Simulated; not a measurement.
# ⁹³Nb MAS NMR of NbPO₅ at two fields

NbPO₅, tetragonal, space group P4/nmm (No. 129). The field gradients at the nuclei come from a PBEsol calculation by the program. ⁹³Nb has spin 9/2. Drawn is its central transition under fast spinning, to second order in the quadrupolar coupling, with 0.72 ppm of broadening; dotted lines mark the isotropic shift.

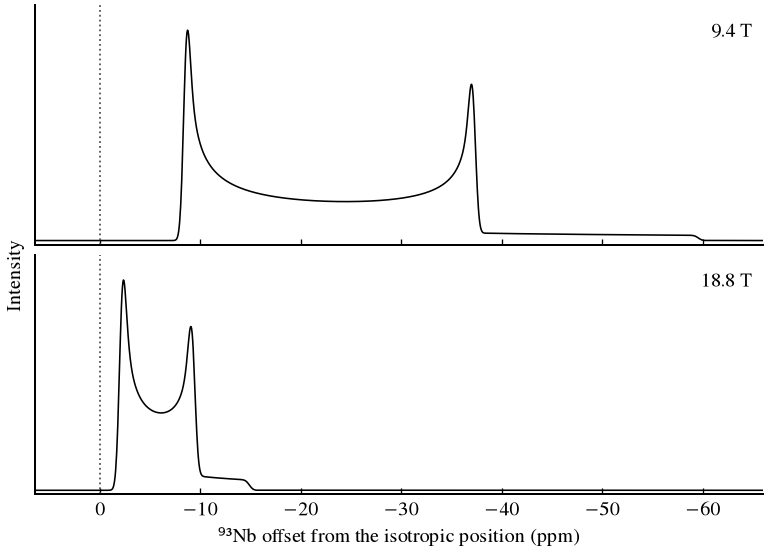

| site | neighbours | atoms in the computed cell | C_Q (MHz) | η |
| --- | --- | --- | --- | --- |
| Nb | five O at 1.77 to 1.97 Å | 2 | 12.87 | 0.00 |

The steps and horns of the line aren't separate sites; they belong to crystallites turned differently against the field. The second-order effect pulls the line to the right of its isotropic position, the centre of gravity of Nb by 23.8 ppm at 9.4 T and by 6.0 ppm at 18.8 T. In ppm it falls with the square of the field, so the width shrinks by the same factor, 4.0.

Run time: 7.8 s on 4 threads of Arm Neoverse V1, shared host (SCF and fields at the nuclei, PBEsol, NbPO5, 14 atoms, k-mesh 4×4×6, cutoff 420 eV).
